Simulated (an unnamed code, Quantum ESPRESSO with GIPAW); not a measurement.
# ³⁵Cl MAS NMR of SrClF at two fields

SrClF, tetragonal, space group P4/nmm (No. 129). The magnetic shielding tensors come from a GIPAW calculation (PBEsol, Quantum ESPRESSO), after the atoms had been relaxed in the given cell. The field gradients at the nuclei come from a PBEsol calculation by the unnamed code on the same atoms. Shifts (zero: Cl⁻ in water) follow from the shieldings by a line fitted to 5 measured values of other solids, which scatter about it by 4.3 ppm. ³⁵Cl has spin 3/2. Drawn is its central transition under fast spinning, to second order in the quadrupolar coupling, with 6.7 ppm of broadening; dotted lines mark the isotropic shift.

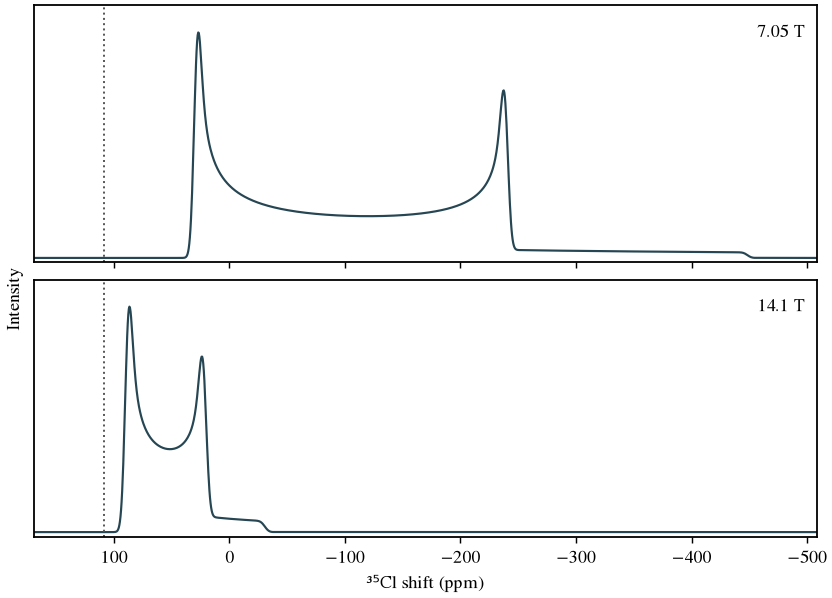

| site | neighbours | atoms in the computed cell | shift (ppm) | C_Q (MHz) | η |
| --- | --- | --- | --- | --- | --- |
| Cl | five Sr at 3.09 to 3.11 Å | 2 | 108.5 | 2.78 | 0.00 |

The steps and horns of the line aren't separate sites; they belong to crystallites turned differently against the field. The second-order effect pulls the line to the right of its isotropic position, the centre of gravity of Cl by 222.8 ppm at 7.05 T and by 55.7 ppm at 14.1 T. In ppm it falls with the square of the field, so the width shrinks by the same factor, 4.0.

Wall times in the study that this comes from, which may hold more runs than are used here (PBEsol, SrClF, 6 atoms, k-mesh 4×4×3), on shared hosts:

| program | run | cutoff | hardware | wall time |
| --- | --- | --- | --- | --- |
| unnamed code | SCF and fields at the nuclei | 420 eV | 4 threads of Arm Neoverse V1 | 1.3 s |

Each time is that of one step. Some steps read the files of earlier runs, which need not all be listed here.

[This study's Quantum ESPRESSO runs used a patched development version (8.0dev).]
